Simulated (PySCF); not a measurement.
# SnI₄: electronic structure in real space, part 3 of 3

For SnI₄, the scripts below analyse its density (charges, bond critical points, surface potential), see where an electron leaves and enters and measure its response to a uniform field.

PySCF 2.14.0; Gaussian basis, gas phase.

### Step 5. Response to an electric field (PBE0/def2-tzvp)

input.py reads:

```python
import numpy as np
from pyscf import gto, scf, dft
from pyscf.scf import atom_ks, atom_hf
from scipy.linalg import block_diag

def solve(mol, dm0=None, hcore=None):
    mf = (dft.UKS if mol.spin else dft.RKS)(mol, xc='pbe0')
    mf.grids.level = 3
    mf = mf.density_fit(auxbasis='def2-universal-jkfit')
    mf.conv_tol, mf.max_cycle = 1e-8, 80
    if hcore is not None:
        mf.get_hcore = lambda *args: hcore
    mf.kernel(dm0)
    if not mf.converged:
        mf = mf.newton().run(mf.mo_coeff, mf.mo_occ, max_cycle=30)
    assert mf.converged, 'SCF not converged'
    return mf

mol = gto.M(atom='''
I      1.11015    -1.94366     1.58198
Sn    -0.00039    -0.00008    -0.00029
I     -1.10994     1.94371     1.58198
I     -1.94430    -1.10963    -1.58182
I      1.94446     1.10966    -1.58186
''', basis='def2-tzvp', ecp={'I': 'def2-tzvp', 'Sn': 'def2-tzvp'}, charge=0, spin=0, verbose=4)
field = np.array([0.004, 0.0, 0.0])  # atomic units
mol.set_common_orig(mol.atom_charges() @ mol.atom_coords() / mol.atom_charges().sum())
mf = solve(mol)
out = dict(dm0=mf.make_rdm1(), d0=mf.dip_moment(unit='AU'), e0=mf.e_tot)
for name, sign in (('p', 1), ('m', -1)):
    h = mf.get_hcore() + sign * np.einsum('x,xij->ij', field, mol.intor('int1e_r'))
    mi = solve(mol, mf.make_rdm1(), h)
    out.update({'dm' + name: mi.make_rdm1(), 'd' + name: mi.dip_moment(unit='AU'), 'e' + name: mi.e_tot})
# spherically averaged free atoms, for the promolecule
atom_ks.AtomSphAverageRKS.init_guess_by_vsap = lambda self, mol=None: self.init_guess_by_minao(mol)  # core potentials
atm = atom_ks.get_atm_nrks(mol, xc='pbe0')
pro = block_diag(*[(atm[a[0]][2] * atm[a[0]][3]) @ atm[a[0]][2].T for a in mol._atom])
np.savez('result.npz', pro=pro, **out)
```

Started as:

```bash
> OMP_NUM_THREADS=1 python input.py
```

Output:

```text
[ENV] PYSCF_TMPDIR <dir>
[ENV] PYSCF_MAX_MEMORY 2200
[INPUT] verbose = 4
[INPUT] num. atoms = 5
[INPUT] num. electrons = 122
[INPUT] charge = 0
[INPUT] spin (= nelec alpha-beta = 2S) = 0
[INPUT] symmetry False subgroup None
[INPUT] Mole.unit = angstrom
[INPUT] Symbol           X                Y                Z      unit          X                Y                Z       unit  Magmom
[INPUT]  1 I      1.110150000000  -1.943660000000   1.581980000000 AA    2.097879457186  -3.672985079272   2.989508934539 Bohr   0.0
[INPUT]  2 Sn    -0.000390000000  -0.000080000000  -0.000290000000 AA   -0.000736993189  -0.000151178090  -0.000548020576 Bohr   0.0
[INPUT]  3 I     -1.109940000000   1.943710000000   1.581980000000 AA   -2.097482614700   3.673079565578   2.989508934539 Bohr   0.0
[INPUT]  4 I     -1.944300000000  -1.109630000000  -1.581820000000 AA   -3.674194503992  -2.096896799601  -2.989206578360 Bohr   0.0
[INPUT]  5 I      1.944460000000   1.109660000000  -1.581860000000 AA    3.674496860172   2.096953491385  -2.989282167404 Bohr   0.0

nuclear repulsion = 868.052179283091
number of shells = 80
number of NR pGTOs = 471
number of NR cGTOs = 250
basis = def2-tzvp
ecp = {'I': 'def2-tzvp', 'Sn': 'def2-tzvp'}

******** <class 'pyscf.df.df_jk.DFRKS'> ********
method = DFRKS
initial guess = minao
damping factor = 0
level_shift factor = 0
DIIS = <class 'pyscf.scf.diis.CDIIS'>
diis_start_cycle = 1
diis_space = 8
diis_damp = 0
SCF conv_tol = 1e-08
SCF conv_tol_grad = None
SCF max_cycles = 80
direct_scf = False
XC library pyscf.dft.libxc version 7.0.0
    S. Lehtola, C. Steigemann, M. J.T. Oliveira, and M. A.L. Marques.,  SoftwareX 7, 1–5 (2018)
XC functionals = pbe0
    C. Adamo and V. Barone.,  J. Chem. Phys. 110, 6158 (1999)
    M. Ernzerhof and G. E. Scuseria.,  J. Chem. Phys. 110, 5029 (1999)
radial grids:
    Treutler-Ahlrichs [JCP 102, 346 (1995); DOI:10.1063/1.469408] (M4) radial grids

becke partition: Becke, JCP 88, 2547 (1988); DOI:10.1063/1.454033
pruning grids: <function nwchem_prune at 0xe1a6b9d97600>
grids dens level: 3
symmetrized grids: False
atomic radii adjust function: <function treutler_atomic_radii_adjust at 0xe1a6b9dcc540>
small_rho_cutoff = 0
Set gradient conv threshold to 0.0001
Initial guess from minao.
tot grids = 109792
******** <class 'pyscf.df.df.DF'> ********
auxbasis = def2-universal-jkfit
init E= -1196.87950420343
  HOMO = -1.82933842054884  LUMO = -1.79156200852651  gap/eV = 1.02795
cycle= 1 E= -1398.98861274277  delta_E= -202  |g|= 6.64  |ddm|= 49.4
  HOMO = 0.0223363821044296  LUMO = 0.138278709583157  gap/eV = 3.15495
cycle= 2 E= -1397.99721869282  delta_E= 0.991  |g|=  7.1  |ddm|= 17.1
  HOMO = -0.349180495095029  LUMO = -0.243988178669853  gap/eV = 2.86243
cycle= 3 E= -1404.48547116385  delta_E= -6.49  |g|= 1.99  |ddm|= 8.12
  HOMO = -0.301640292140607  LUMO = -0.131319833026513  gap/eV = 4.63466
cycle= 4 E= -1405.15816666458  delta_E= -0.673  |g|= 1.03  |ddm|= 3.19
  HOMO = -0.276995721355902  LUMO = -0.139671921089599  gap/eV = 3.73677
cycle= 5 E= -1405.38881715495  delta_E= -0.231  |g|= 0.0898  |ddm|= 1.17
  HOMO = -0.293503462479453  LUMO = -0.155485770444474  gap/eV = 3.75565
cycle= 6 E= -1405.39070061848  delta_E= -0.00188  |g|= 0.0354  |ddm|= 0.171
  HOMO = -0.292291404478468  LUMO = -0.154280411902335  gap/eV = 3.75547
cycle= 7 E= -1405.39089470712  delta_E= -0.000194  |g|= 0.00672  |ddm|= 0.0367
  HOMO = -0.291753810622953  LUMO = -0.153263208050166  gap/eV = 3.76852
cycle= 8 E= -1405.39090602398  delta_E= -1.13e-05  |g|= 0.00175  |ddm|= 0.0129
  HOMO = -0.291666202355612  LUMO = -0.153230021455116  gap/eV = 3.76704
cycle= 9 E= -1405.39090693228  delta_E= -9.08e-07  |g|= 0.000109  |ddm|= 0.0025
  HOMO = -0.291669352141468  LUMO = -0.153226434638138  gap/eV = 3.76722
cycle= 10 E= -1405.39090693392  delta_E= -1.64e-09  |g|= 5.05e-05  |ddm|= 0.000186
  HOMO = -0.291666022898662  LUMO = -0.153229386472334  gap/eV = 3.76705
Extra cycle  E= -1405.39090693318  delta_E= 7.39e-10  |g|= 7.65e-05  |ddm|= 0.000153
converged SCF energy = -1405.39090693318
Dipole moment(X, Y, Z, A.U.): -0.00123, -0.00025, -0.00041

******** <class 'pyscf.df.df_jk.DFRKS'> ********
method = DFRKS
initial guess = minao
damping factor = 0
level_shift factor = 0
DIIS = <class 'pyscf.scf.diis.CDIIS'>
diis_start_cycle = 1
diis_space = 8
diis_damp = 0
SCF conv_tol = 1e-08
SCF conv_tol_grad = None
SCF max_cycles = 80
direct_scf = False
XC library pyscf.dft.libxc version 7.0.0
    S. Lehtola, C. Steigemann, M. J.T. Oliveira, and M. A.L. Marques.,  SoftwareX 7, 1–5 (2018)
XC functionals = pbe0
    C. Adamo and V. Barone.,  J. Chem. Phys. 110, 6158 (1999)
    M. Ernzerhof and G. E. Scuseria.,  J. Chem. Phys. 110, 5029 (1999)
radial grids:
    Treutler-Ahlrichs [JCP 102, 346 (1995); DOI:10.1063/1.469408] (M4) radial grids

becke partition: Becke, JCP 88, 2547 (1988); DOI:10.1063/1.454033
pruning grids: <function nwchem_prune at 0xe1a6b9d97600>
grids dens level: 3
symmetrized grids: False
atomic radii adjust function: <function treutler_atomic_radii_adjust at 0xe1a6b9dcc540>
small_rho_cutoff = 0
Overwritten attributes  get_hcore  of <class 'pyscf.df.df_jk.DFRKS'>
Set gradient conv threshold to 0.0001
tot grids = 109792
******** <class 'pyscf.df.df.DF'> ********
auxbasis = def2-universal-jkfit
init E= -1405.39090201132
  HOMO = -0.281907692075202  LUMO = -0.153467782127273  gap/eV = 3.49503
cycle= 1 E= -1405.390994122  delta_E= -9.21e-05  |g|= 0.0685  |ddm|= 0.236
  HOMO = -0.289949351932275  LUMO = -0.153366954017999  gap/eV = 3.71660
cycle= 2 E= -1405.38987963499  delta_E= 0.00111  |g|= 0.102  |ddm|= 0.216
  HOMO = -0.288706105753817  LUMO = -0.153446793043043  gap/eV = 3.68059
cycle= 3 E= -1405.39239167436  delta_E= -0.00251  |g|= 0.00631  |ddm|= 0.119
  HOMO = -0.28841085566516  LUMO = -0.153300747333159  gap/eV = 3.67653
cycle= 4 E= -1405.39240097367  delta_E= -9.3e-06  |g|= 0.00201  |ddm|= 0.00723
  HOMO = -0.288335298611025  LUMO = -0.153386599032776  gap/eV = 3.67214
cycle= 5 E= -1405.39240196047  delta_E= -9.87e-07  |g|= 0.00077  |ddm|= 0.00331
  HOMO = -0.288308756825021  LUMO = -0.153351055819588  gap/eV = 3.67239
cycle= 6 E= -1405.39240208478  delta_E= -1.24e-07  |g|= 0.000175  |ddm|= 0.00104
  HOMO = -0.288326877435307  LUMO = -0.153353471052602  gap/eV = 3.67281
cycle= 7 E= -1405.39240209316  delta_E= -8.38e-09  |g|= 3.71e-05  |ddm|= 0.000289
  HOMO = -0.288324010368383  LUMO = -0.153352888223877  gap/eV = 3.67275
Extra cycle  E= -1405.39240209315  delta_E= 1.18e-11  |g|= 4.68e-05  |ddm|= 0.000109
converged SCF energy = -1405.39240209315
Dipole moment(X, Y, Z, A.U.):  0.74926, -0.00033, -0.00108

******** <class 'pyscf.df.df_jk.DFRKS'> ********
method = DFRKS
initial guess = minao
damping factor = 0
level_shift factor = 0
DIIS = <class 'pyscf.scf.diis.CDIIS'>
diis_start_cycle = 1
diis_space = 8
diis_damp = 0
SCF conv_tol = 1e-08
SCF conv_tol_grad = None
SCF max_cycles = 80
direct_scf = False
XC library pyscf.dft.libxc version 7.0.0
    S. Lehtola, C. Steigemann, M. J.T. Oliveira, and M. A.L. Marques.,  SoftwareX 7, 1–5 (2018)
XC functionals = pbe0
    C. Adamo and V. Barone.,  J. Chem. Phys. 110, 6158 (1999)
    M. Ernzerhof and G. E. Scuseria.,  J. Chem. Phys. 110, 5029 (1999)
radial grids:
    Treutler-Ahlrichs [JCP 102, 346 (1995); DOI:10.1063/1.469408] (M4) radial grids

becke partition: Becke, JCP 88, 2547 (1988); DOI:10.1063/1.454033
pruning grids: <function nwchem_prune at 0xe1a6b9d97600>
grids dens level: 3
symmetrized grids: False
atomic radii adjust function: <function treutler_atomic_radii_adjust at 0xe1a6b9dcc540>
small_rho_cutoff = 0
Set gradient conv threshold to 0.0001
tot grids = 109792
******** <class 'pyscf.df.df.DF'> ********
auxbasis = def2-universal-jkfit
init E= -1405.39091185504
  HOMO = -0.281959709987435  LUMO = -0.153469203579494  gap/eV = 3.49640
cycle= 1 E= -1405.39100186958  delta_E= -9e-05  |g|= 0.0686  |ddm|= 0.236
  HOMO = -0.289896285912355  LUMO = -0.153371428986481  gap/eV = 3.71503
cycle= 2 E= -1405.38988350912  delta_E= 0.00112  |g|= 0.102  |ddm|= 0.216
  HOMO = -0.288755759808454  LUMO = -0.15344767000956  gap/eV = 3.68192
cycle= 3 E= -1405.39240394174  delta_E= -0.00252  |g|= 0.0063  |ddm|= 0.119
  HOMO = -0.288461601605205  LUMO = -0.153303934405496  gap/eV = 3.67783
cycle= 4 E= -1405.39241325405  delta_E= -9.31e-06  |g|= 0.00199  |ddm|= 0.00721
  HOMO = -0.288385585355808  LUMO = -0.153388508301138  gap/eV = 3.67346
cycle= 5 E= -1405.39241421864  delta_E= -9.65e-07  |g|= 0.000769  |ddm|= 0.00329
  HOMO = -0.288359747869551  LUMO = -0.153352924377132  gap/eV = 3.67372
cycle= 6 E= -1405.39241434231  delta_E= -1.24e-07  |g|= 0.000176  |ddm|= 0.00103
  HOMO = -0.288377788230744  LUMO = -0.153355407551833  gap/eV = 3.67415
cycle= 7 E= -1405.39241435073  delta_E= -8.42e-09  |g|= 3.71e-05  |ddm|= 0.000289
  HOMO = -0.288374932999204  LUMO = -0.153354803568858  gap/eV = 3.67408
Extra cycle  E= -1405.39241435072  delta_E= 1.05e-11  |g|= 4.68e-05  |ddm|= 0.000108
converged SCF energy = -1405.39241435072
Dipole moment(X, Y, Z, A.U.): -0.75232, -0.00030, -0.00103
Spherically averaged atomic KS for {'I', 'Sn'}

******** <class 'pyscf.scf.atom_ks.AtomSphAverageRKS'> ********
method = AtomSphAverageRKS
initial guess = vsap
damping factor = 0
level_shift factor = 0
diis_start_cycle = 1
diis_space = 12
SCF conv_tol = 1e-09
SCF conv_tol_grad = None
SCF max_cycles = 50
direct_scf = True
direct_scf_tol = 1e-13
XC library pyscf.dft.libxc version 7.0.0
    S. Lehtola, C. Steigemann, M. J.T. Oliveira, and M. A.L. Marques.,  SoftwareX 7, 1–5 (2018)
XC functionals = pbe0
    C. Adamo and V. Barone.,  J. Chem. Phys. 110, 6158 (1999)
    M. Ernzerhof and G. E. Scuseria.,  J. Chem. Phys. 110, 5029 (1999)
radial grids:
    Treutler-Ahlrichs [JCP 102, 346 (1995); DOI:10.1063/1.469408] (M4) radial grids

becke partition: Becke, JCP 88, 2547 (1988); DOI:10.1063/1.454033
pruning grids: <function nwchem_prune at 0xe1a6b9d97600>
grids dens level: 3
symmetrized grids: False
atomic radii adjust function: <function treutler_atomic_radii_adjust at 0xe1a6b9dcc540>
User specified grid scheme (100, 434)
small_rho_cutoff = 0
Set gradient conv threshold to 3.16228e-05
tot grids = 22968
init E= 612.611022785192
cycle= 1 E= 571.696720703044  delta_E= -40.9  |g|=    0  |ddm|= 18.4
cycle= 2 E= 571.293087858549  delta_E= -0.404  |g|=    0  |ddm|= 7.27
cycle= 3 E= 570.419215914091  delta_E= -0.874  |g|=    0  |ddm|= 3.19
cycle= 4 E= 570.411205348415  delta_E= -0.00801  |g|=    0  |ddm|= 0.86
cycle= 5 E= 570.40160640706  delta_E= -0.0096  |g|=    0  |ddm|= 0.398
cycle= 6 E= 570.401456794172  delta_E= -0.00015  |g|=    0  |ddm|= 0.111
cycle= 7 E= 570.401276507503  delta_E= -0.00018  |g|=    0  |ddm|= 0.0543
cycle= 8 E= 570.401274028441  delta_E= -2.48e-06  |g|=    0  |ddm|= 0.0141
cycle= 9 E= 570.401271050371  delta_E= -2.98e-06  |g|=    0  |ddm|= 0.00702
cycle= 10 E= 570.401271009612  delta_E= -4.08e-08  |g|=    0  |ddm|= 0.0018
cycle= 11 E= 570.401270960671  delta_E= -4.89e-08  |g|=    0  |ddm|= 0.000899
cycle= 12 E= 570.401270960001  delta_E= -6.7e-10  |g|=    0  |ddm|= 0.000231
Extra cycle  E= 570.401270959631  delta_E= -3.7e-10  |g|=    0  |ddm|= 0.000172
Atomic HF for atom  I  converged. SCF energy = 570.401270959631

******** <class 'pyscf.scf.atom_ks.AtomSphAverageRKS'> ********
method = AtomSphAverageRKS
initial guess = vsap
damping factor = 0
level_shift factor = 0
diis_start_cycle = 1
diis_space = 12
SCF conv_tol = 1e-09
SCF conv_tol_grad = None
SCF max_cycles = 50
direct_scf = True
direct_scf_tol = 1e-13
XC library pyscf.dft.libxc version 7.0.0
    S. Lehtola, C. Steigemann, M. J.T. Oliveira, and M. A.L. Marques.,  SoftwareX 7, 1–5 (2018)
XC functionals = pbe0
    C. Adamo and V. Barone.,  J. Chem. Phys. 110, 6158 (1999)
    M. Ernzerhof and G. E. Scuseria.,  J. Chem. Phys. 110, 5029 (1999)
radial grids:
    Treutler-Ahlrichs [JCP 102, 346 (1995); DOI:10.1063/1.469408] (M4) radial grids

becke partition: Becke, JCP 88, 2547 (1988); DOI:10.1063/1.454033
pruning grids: <function nwchem_prune at 0xe1a6b9d97600>
grids dens level: 3
symmetrized grids: False
atomic radii adjust function: <function treutler_atomic_radii_adjust at 0xe1a6b9dcc540>
User specified grid scheme (100, 434)
small_rho_cutoff = 0
Set gradient conv threshold to 3.16228e-05
tot grids = 22968
init E= 690.611895983093
cycle= 1 E= 654.646136962803  delta_E=  -36  |g|=    0  |ddm|= 29.9
cycle= 2 E= 654.621682797011  delta_E= -0.0245  |g|=    0  |ddm|= 6.64
cycle= 3 E= 653.861706480423  delta_E= -0.76  |g|=    0  |ddm|= 2.67
cycle= 4 E= 653.861097664271  delta_E= -0.000609  |g|=    0  |ddm|= 0.357
cycle= 5 E= 653.859789844606  delta_E= -0.00131  |g|=    0  |ddm|= 0.144
cycle= 6 E= 653.859783717042  delta_E= -6.13e-06  |g|=    0  |ddm|= 0.0332
cycle= 7 E= 653.859768809605  delta_E= -1.49e-05  |g|=    0  |ddm|= 0.015
cycle= 8 E= 653.859768768116  delta_E= -4.15e-08  |g|=    0  |ddm|= 0.00277
cycle= 9 E= 653.859768664551  delta_E= -1.04e-07  |g|=    0  |ddm|= 0.00127
cycle= 10 E= 653.859768664294  delta_E= -2.57e-10  |g|=    0  |ddm|= 0.000209
Extra cycle  E= 653.859768664111  delta_E= -1.83e-10  |g|=    0  |ddm|= 0.000169
Atomic HF for atom  Sn  converged. SCF energy = 653.859768664111
```

Wall time 2.8 min (1 thread of Arm Neoverse V1, shared host); peak memory 1.6 GiB.

### Step 6. What the saved matrices give

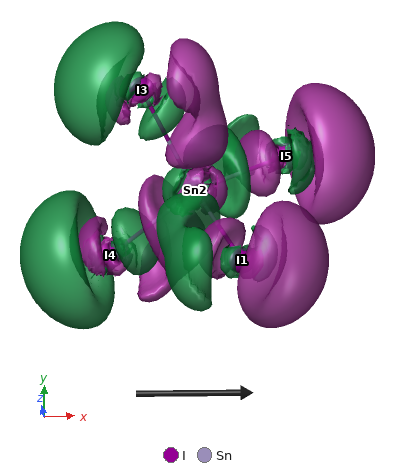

Change of the electron density in a uniform field of 0.21 V/Å along +x (arrow), surfaces at ±0.0015 e/Å³ (green: gain, purple: loss).

How large is the response?

The induced dipole is 1.91 D (along the field); α along this axis, from the fields in both directions, is 188 bohr³ (27.8 Å³).

Which atoms gain and lose the most charge?

Electrons gather most on I4 (Hirshfeld charge changes by −0.038 e) and leave I5 most (+0.038 e); 0.123 electrons are displaced in all.

### Step 7. Results

What follows sums up all 3 parts.

| quantity | value |
| --- | --- |
| dipole moment (PBE0/def2-tzvp) | 0.00 D |
| HOMO, LUMO (PBE0/def2-tzvp) | -7.94, -4.17 eV |
| polarisability along the field (PBE0/def2-tzvp) | 187.7 bohr³ |

What this shows: At PBE0/def2-tzvp: The highest Hirshfeld charge is on Sn2 (+0.32 e), the lowest on I1, I3, I4 and I5 (−0.08 e). The geometry was not optimised at these levels.
